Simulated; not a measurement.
# Infrared lines of BaAlSiH

BaAlSiH in the trigonal space group P3m1, a = 4.269 Å and c = 5.007 Å. Zone-centre modes computed with LDA by density-functional perturbation theory on 3 × 3 × 2 wavevectors, at the computed lattice constants. Each line is drawn with a width of 10 cm⁻¹, chosen for the plot; the lines are those of transverse modes, and the longitudinal ones of polar modes lie higher.

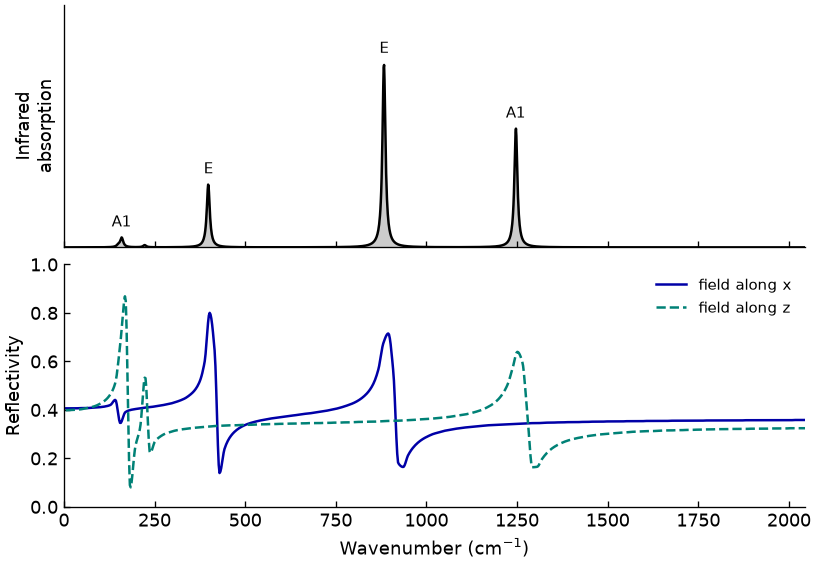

## Questions

1. At which wavenumber is the strongest infrared line?
2. How many lines does the infrared spectrum show, counting those above 3 % of the strongest?

## Answers

1. 882.8 cm⁻¹.
2. Four, although there are 9 optical modes at the zone centre.

| frequency (cm⁻¹) | modes | symmetry | infrared (strongest = 100) |
| --- | --- | --- | --- |
| 149.9 | 2 | E | 1.0 |
| 159.4 | 1 | A1 | 5.2 |
| 222.7 | 1 | A1 | 1.2 |
| 398.2 | 2 | E | 34 |
| 882.8 | 2 | E | 100 |
| 1246.8 | 1 | A1 | 65 |

The reflectivity treats each mode as an oscillator whose damping is assumed to be 2 % of its frequency.

The structure is taken as given: this run doesn't tell whether it is the form that the compound takes at room conditions.

The run (DFPT phonons, LDA, BaAlSiH, 4 atoms, k-mesh 6×6×6, cutoff 420 eV, q-mesh 3×3×2) took 4.5 min on 2 threads of Intel Xeon Platinum 8124M at 3.00GHz (Skylake/Cascade Lake), shared host.
